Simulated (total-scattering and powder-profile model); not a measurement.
# Distances between atoms in Co₃O₄: the function G(r)

Co₃O₄ (space group Fd3̄m, No. 227), a = 8.065 Å. Total scattering of X-rays by this structure would give the G(r) below, computed and cut at Q = 22 Å⁻¹.

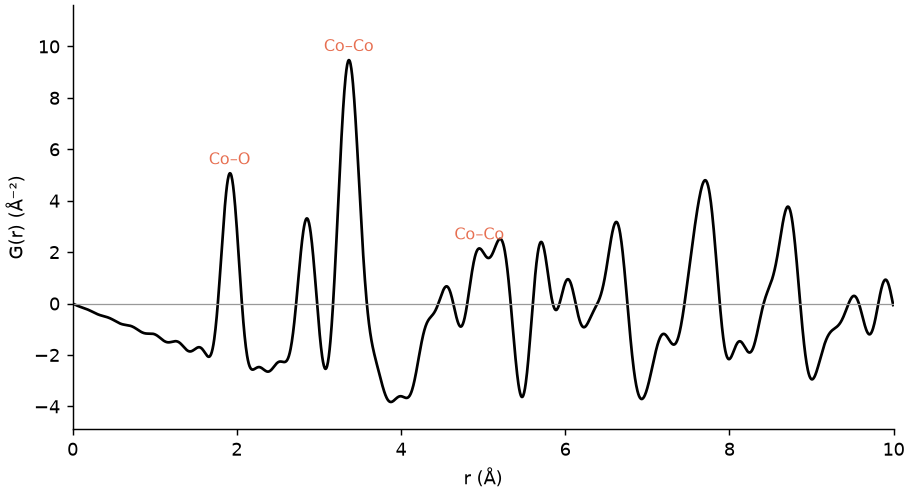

The first peak, at 1.92 Å, comes from Co–O pairs: in the structure Co has on average 5.3 O neighbours at 1.92 Å. Next come O–O pairs at 2.55 Å. With X-rays a pair counts by the product of its electrons: Co–Co weighs 11 times as much as O–O. The crystal is a sphere 24 Å across. Pairs farther apart than that don't exist, so G(r) dies out towards it.
